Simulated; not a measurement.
NiO

```
Ni O
1.0
     4.26748    0.00000    0.00000
     0.00000    4.26748    0.00000
     0.00000    0.00000    4.26748
Ni O
4 4
Direct
  0.00000 0.00000 0.00000
  0.50000 0.50000 0.00000
  0.50000 0.00000 0.50000
  0.00000 0.50000 0.50000
  0.50000 0.00000 0.00000
  0.00000 0.50000 0.00000
  0.00000 0.00000 0.50000
  0.50000 0.50000 0.50000
```

Space group Fm-3m; Hubbard U of 6.2 eV on Ni d only; spin-polarised.

Computed with DFT PBE+U, scalar-relativistic, plane waves, PAW.

**What can the converged valence pseudo-density, electron localisation function and spin density tell about the bonding?**

Ni–O (2.13 Å): ρ is about 0.4 e/Å³ halfway; the ELF peaks at about 0.80 in the valence shell of O, 0.6 Å from its nucleus, and is about 0.15 at the midpoint: no shared electron pair shows on this line.
The spin density sits on Ni: +1.7 μB (×4) in one cell of 8 atoms, with smaller moments on O (up to +0.19 μB): parallel moments, as they must be, since the calculation's own cell holds one magnetic site. The cell of the calculation (2 atoms) carries 2.0 μB of net spin moment.

**Does the calculation make it a metal, or give it a gap?**

It is gapped, with a Kohn–Sham gap of 1.9 eV on the k-point mesh (the band edges may lie off the mesh, which would make the gap smaller).

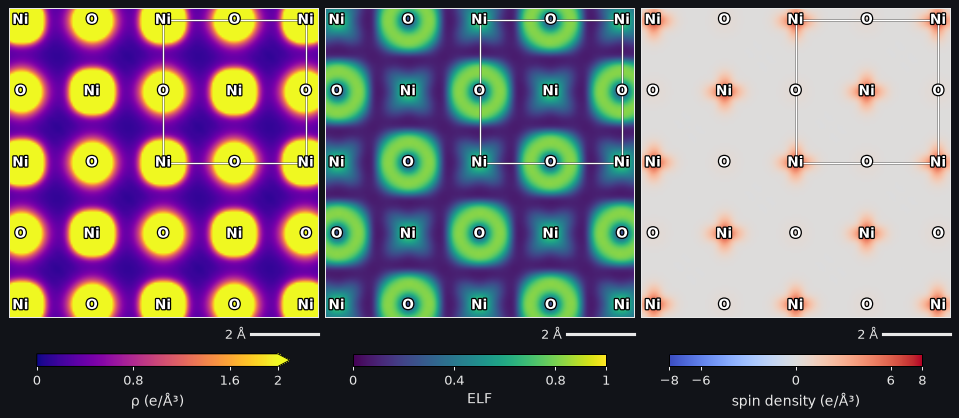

Computed valence pseudo-density, electron localisation function and spin density on the (001) plane of the conventional cell, in this order. 

Cost: the run behind this (2 atoms in its input) took 7.3 s on one thread of Intel Xeon 6975P-C (Granite Rapids), with a peak memory of 0.59 GiB. Command: `dft run input.yaml --threads 1 --pin off --max-ram 2560MiB --backend cpu --events-out ev --progress --plain --runs-dir out`. The host was shared, so the time is rough. The program was a development build.
